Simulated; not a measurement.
# Formation energy of Co_Mg in MgO

Co on a Mg site (Co_Mg) in MgO (Fm3̄m), in a supercell of 54 atoms. The energies are r²SCAN results of an electronic-structure code. Formation energies are given with chemical potentials of the pure elements. For Mg that is the Mg-rich limit. Other conditions shift all charge states alike, by an amount that depends on the compounds of Co too. The solid line is the lowest formation energy, dotted lines continue each charge state, and the slope is the charge.

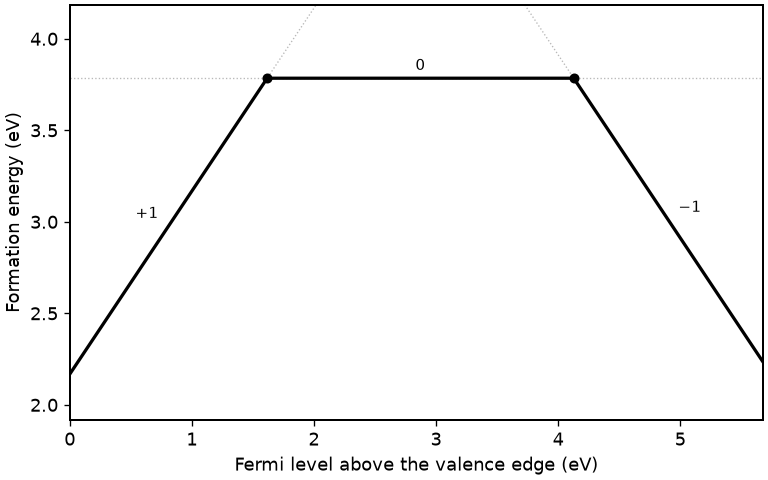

**Which charge state is the lowest with the Fermi level 2.3 eV above the valence edge, and what does the defect cost there?** 0, at 3.78 eV.

**Where is the level ε(+1/0)?** 1.62 eV above the valence edge, which is 4.06 eV below the conduction edge.

**Does it act as a donor or an acceptor when the Fermi level is in the middle of the gap?** Neither: it is neutral there.

Charge states from +1 to −1 were run. Charged states carry corrections for the periodic images and the potential's zero, of up to 0.37 eV. The gap is 5.68 eV in r²SCAN, as a rule still less than the measured one. Co is taken from the pure element. If one of its compounds is more stable under these conditions, the defect costs more, by the same amount in every charge state.

Unless a measurement is named, the values are calculated.

Measured cost of this study's runs, whether or not they are used above, all on 8 threads of Intel Xeon Platinum 8175M at 2.50GHz (Skylake/Cascade Lake), shared host:

| run | level | formula | atoms | charge | k-mesh | cutoff | runs | wall time |
| --- | --- | --- | --- | --- | --- | --- | --- | --- |
| relaxation of atoms | r2SCAN | Mg26CoO27 | 54 | -1 | 1×1×1 | 500 eV | 1 | 1.8 min |
| relaxation of atoms | r2SCAN, spin-polarised | Mg26CoO27 | 54 | -1 | 1×1×1 | 500 eV | 1 | 82 s |
| relaxation of atoms | r2SCAN, spin-polarised | Mg26CoO27 | 54 | 0 | 1×1×1 | 500 eV | 2 | 2.4 to 4.8 min each |
| relaxation of atoms | r2SCAN | Mg26CoO27 | 54 | +1 | 1×1×1 | 500 eV | 1 | 44 s |
| relaxation of atoms | r2SCAN, spin-polarised | Mg26CoO27 | 54 | +1 | 1×1×1 | 500 eV | 2 | 5.1 to 9.3 min each |
| SCF and bands | r2SCAN | MgO | 2 | 0 | 3×3×3 | 500 eV | 1 | 1.1 s |
| SCF, from a saved state | r2SCAN | Mg26CoO27 | 54 | -1 | 2×2×2 | 500 eV | 1 | 40 s |
| SCF, from a saved state | r2SCAN, spin-polarised | Mg26CoO27 | 54 | 0 | 2×2×2 | 500 eV | 5 | 5.6 to 18 min each |
| SCF and fields at the nuclei, from a saved state | r2SCAN, spin-polarised | Mg26CoO27 | 54 | -1 | 2×2×2 | 500 eV | 1 | 92 s |
| SCF and fields at the nuclei, from a saved state | r2SCAN, spin-polarised | Mg26CoO27 | 54 | 0 | 2×2×2 | 500 eV | 2 | 1.7 to 2.1 min each |
| SCF, from a saved state | r2SCAN | Mg26CoO27 | 54 | +1 | 2×2×2 | 500 eV | 1 | 36 s |
| SCF and fields at the nuclei, from a saved state | r2SCAN, spin-polarised | Mg26CoO27 | 54 | +1 | 2×2×2 | 500 eV | 2 | 1.8 to 1.9 min each |
| SCF and bands | r2SCAN | MgO | 2 | 0 | 6×6×6 | 500 eV | 1 | 1.3 s |
| place-levels (post-processing) | r2SCAN | Mg26CoO27 | 54 | 0 | – | – | 1 | 1.2 s |

Each time is that of one step. Some steps read the files of earlier runs, which need not all be listed here.
